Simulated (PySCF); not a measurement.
# CHBrCl2 (bromodichloromethane): levels of theory compared

We compute a comparison of 3 runs (HF/STO-3G, HF/3-21G, B3LYP/6-31G*) of CHBrCl2 (bromodichloromethane). 

The calculation is run with PySCF 2.14.0.

## 1. The structure to begin with

The species is CHBrCl2 (5 atoms), meant as a singlet with charge 0. As SMILES, `ClC(Cl)Br`. The C2–Cl3 distance was set to 2.280 Å, away from the relaxed value.

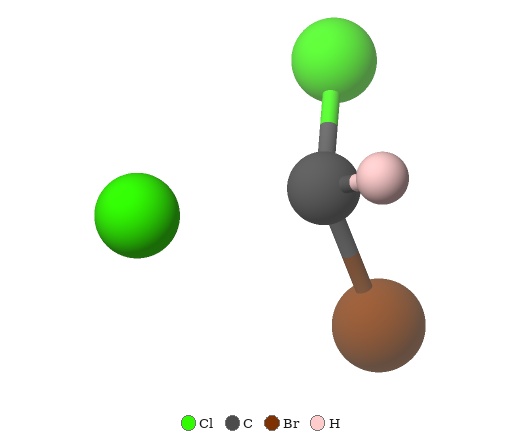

Viewed from a chosen angle; chlorine green, carbon dark grey, bromine brown, hydrogen pink.

## 2. A single-point energy at HF/STO-3G (run 1)

Contents of input.py:

```python
from pyscf import gto

mol = gto.M(
    atom='''
Cl    -1.674201     1.040585     3.229247
C     -0.492593     0.911800     0.135614
Cl     2.296754    -2.334511    -0.357536
Br    -3.201440     0.713644    -2.309729
H      0.496622     2.665145    -0.242388
''',
    max_memory=1860,
    spin=0,
    unit='bohr',
    basis='sto-3g',
    verbose=3,
)

myscf = mol.RHF()
myscf.conv_tol = 1e-10
myscf.kernel()
if not myscf.converged:
    myscf = myscf.newton().run(myscf.mo_coeff, myscf.mo_occ)

etot = myscf.e_tot
print(f'total energy: {etot:.8f} hartree')
```

Run with:

```
$ OMP_NUM_THREADS=1 python input.py
```

Log:

```text
converged SCF energy = -3491.72457440555
total energy: -3491.72457441 hartree
```

It took 1 s on 1 thread of Arm Neoverse V1, shared host; peak memory 0.12 GiB.

## 3. A single-point energy at HF/3-21G (run 2)

Contents of job.py:

```python
from pyscf import gto

molecule = gto.M(
    atom='''
Cl    -0.885949     0.550654     1.708844
C     -0.260669     0.482504     0.071764
Cl     1.215390    -1.235370    -0.189200
Br    -1.694129     0.377644    -1.222256
H      0.262801     1.410334    -0.128266
''',
    spin=0,
    basis='3-21g',
    charge=0,
    max_memory=1860,
    verbose=3,
)

mf = molecule.RHF()
mf.conv_tol = 1e-10
mf.kernel()
if not mf.converged:
    mf = mf.newton().run(mf.mo_coeff, mf.mo_occ)

e_tot = mf.e_tot
print('Final energy', e_tot)
```

Run with:

```
$ OMP_NUM_THREADS=1 python job.py
```

Log:

```text
converged SCF energy = -3512.79951587347
Final energy -3512.799515873468
```

It took 1.1 s on 1 thread of Arm Neoverse V1, shared host; peak memory 0.13 GiB.

## 4. A single-point energy at B3LYP/6-31G(d) (spherical functions) (run 3)

Contents of calc.py:

```python
from pyscf import gto, dft

system = gto.Mole()
system.atom = '''
Cl    -0.885949     0.550654     1.708844
C     -0.260669     0.482504     0.071764
Cl     1.215390    -1.235370    -0.189200
Br    -1.694129     0.377644    -1.222256
H      0.262801     1.410334    -0.128266
'''
system.max_memory = 1860
system.basis = '6-31g*'
system.charge = 0
system.verbose = 4
system.build()

mf = dft.RKS(system)
mf.xc = 'b3lyp'
mf.grids.level = 5
mf.conv_tol = 1e-10
mf.kernel()
if not mf.converged:
    mf = mf.newton().run(mf.mo_coeff, mf.mo_occ)

etot = mf.e_tot
print('E = %.10f Eh' % etot)
```

Run with:

```
$ OMP_NUM_THREADS=1 python calc.py
```

Log:

```text
PySCF version 2.14.0

[INPUT] num. atoms = 5
[INPUT] num. electrons = 76
[INPUT] charge = 0
[INPUT] spin (= nelec alpha-beta = 2S) = 0
[INPUT] symmetry False subgroup None
[INPUT] Mole.unit = angstrom
[INPUT] Symbol           X                Y                Z      unit          X                Y                Z       unit  Magmom
[INPUT]  1 Cl    -0.885949000000   0.550654000000   1.708844000000 AA   -1.674200970332   1.040585249396   3.229247149606 Bohr   0.0
[INPUT]  2 C     -0.260669000000   0.482504000000   0.071764000000 AA   -0.492593019164   0.911800414007   0.135614305603 Bohr   0.0
[INPUT]  3 Cl     1.215390000000  -1.235370000000  -0.189200000000 AA    2.296754234535  -2.334510962504  -0.357536182768 Bohr   0.0
[INPUT]  4 Br    -1.694129000000   0.377644000000  -1.222256000000 AA   -3.201439829683   0.713643732585  -2.309729094106 Bohr   0.0
[INPUT]  5 H      0.262801000000   1.410334000000  -0.128266000000 AA    0.496621915262   2.665145004162  -0.242387611093 Bohr   0.0

nuclear repulsion = 368.860531588676
number of shells = 36
number of NR pGTOs = 228
number of NR cGTOs = 84
basis = 6-31g*
ecp = {}

******** <class 'pyscf.dft.rks.RKS'> ********
method = RKS
initial guess = minao
damping factor = 0
level_shift factor = 0
DIIS = <class 'pyscf.scf.diis.CDIIS'>
diis_start_cycle = 1
diis_space = 8
diis_damp = 0
SCF conv_tol = 1e-10
SCF conv_tol_grad = None
SCF max_cycles = 50
direct_scf = True
direct_scf_tol = 1e-13
XC library pyscf.dft.libxc version 7.0.0
    S. Lehtola, C. Steigemann, M. J.T. Oliveira, and M. A.L. Marques.,  SoftwareX 7, 1–5 (2018)
XC functionals = b3lyp
    P. J. Stephens, F. J. Devlin, C. F. Chabalowski, and M. J. Frisch.,  J. Phys. Chem. 98, 11623 (1994)
radial grids:
    Treutler-Ahlrichs [JCP 102, 346 (1995); DOI:10.1063/1.469408] (M4) radial grids

becke partition: Becke, JCP 88, 2547 (1988); DOI:10.1063/1.454033
pruning grids: <function nwchem_prune>
grids dens level: 5
symmetrized grids: False
atomic radii adjust function: <function treutler_atomic_radii_adjust>
small_rho_cutoff = 0
Set gradient conv threshold to 1e-05
Initial guess from minao.
tot grids = 197352
init E= -3531.99936304219
  HOMO = -0.318739832719341  LUMO = -0.152525673111372  gap/eV = 4.52292
cycle= 1 E= -3532.78863485319  delta_E= -0.789  |g|= 0.598  |ddm|= 2.28
  HOMO = -0.218808926109087  LUMO = -0.165764709804311  gap/eV = 1.44341
cycle= 2 E= -3532.16090738929  delta_E= 0.628  |g|=  1.6  |ddm|=  2.1
  HOMO = -0.294868589643828  LUMO = -0.144154302161961  gap/eV = 4.10114
cycle= 3 E= -3532.9066092898  delta_E= -0.746  |g|= 0.0979  |ddm|= 1.48
  HOMO = -0.300024336666413  LUMO = -0.142748789408084  gap/eV = 4.27969
cycle= 4 E= -3532.908492249  delta_E= -0.00188  |g|= 0.0442  |ddm|= 0.134
  HOMO = -0.303526996260833  LUMO = -0.141825811119145  gap/eV = 4.40011
cycle= 5 E= -3532.90914511178  delta_E= -0.000653  |g|= 0.0111  |ddm|= 0.0694
  HOMO = -0.301995796516306  LUMO = -0.140134688083016  gap/eV = 4.40447
cycle= 6 E= -3532.90917396665  delta_E= -2.89e-05  |g|= 0.00394  |ddm|= 0.0146
  HOMO = -0.302734132743891  LUMO = -0.140445416284093  gap/eV = 4.41610
cycle= 7 E= -3532.90917932285  delta_E= -5.36e-06  |g|= 0.00117  |ddm|= 0.00664
  HOMO = -0.302723677445847  LUMO = -0.140405452755675  gap/eV = 4.41690
cycle= 8 E= -3532.90917981133  delta_E= -4.88e-07  |g|= 0.000302  |ddm|= 0.00221
  HOMO = -0.302706843370763  LUMO = -0.140389739753505  gap/eV = 4.41687
cycle= 9 E= -3532.90917982675  delta_E= -1.54e-08  |g|= 3.2e-05  |ddm|= 0.000362
  HOMO = -0.302700926026915  LUMO = -0.140387253033004  gap/eV = 4.41678
cycle= 10 E= -3532.90917982718  delta_E= -4.27e-10  |g|= 5.55e-06  |ddm|= 6.96e-05
  HOMO = -0.302700966265058  LUMO = -0.14038705262396  gap/eV = 4.41679
cycle= 11 E= -3532.9091798272  delta_E= -1.86e-11  |g|= 2.06e-06  |ddm|= 1.22e-05
  HOMO = -0.302701625515971  LUMO = -0.140387300422833  gap/eV = 4.41680
Extra cycle  E= -3532.90917982719  delta_E= 8.64e-12  |g|= 2.72e-06  |ddm|= 6.6e-06
converged SCF energy = -3532.90917982719
E = -3532.9091798272 Eh
```

Run time: 18 s. Hardware: 1 thread of Arm Neoverse V1, shared host; peak memory 0.44 GiB.

## 5. Overview of the runs

```csv
run,level,integration grid,energy (Eh),dipole moment (D),HOMO energy (eV),LUMO energy (eV),wall time
1,HF/STO-3G,–,-3491.724574,2.76,-9.53,2.61,1 s
2,HF/3-21G,–,-3512.799516,3.03,-11.52,-0.05,1.1 s
3,B3LYP/6-31G* (spherical functions),5,-3532.909180,2.65,-8.24,-3.82,18 s
```

## 6. What came out

| quantity | value |
| --- | --- |
| run 3: total energy | -3532.90918 Eh |
| run 3: dipole moment | 2.65 D |
| run 3: HOMO energy | -8.24 eV |
| run 3: LUMO energy | -3.82 eV |
| run 3: HOMO–LUMO gap | 4.42 eV |

In words: The dipole moment (its size) runs from 2.65 D (B3LYP/6-31G*) to 3.03 D (HF/3-21G). The two ends differ in method and basis. The HOMO–LUMO gap runs from 4.42 eV (B3LYP/6-31G*) to 12.14 eV (HF/STO-3G). In run 1 the basis is minimal, so the values are rough. All runs together took 20 s, the longest 18 s.
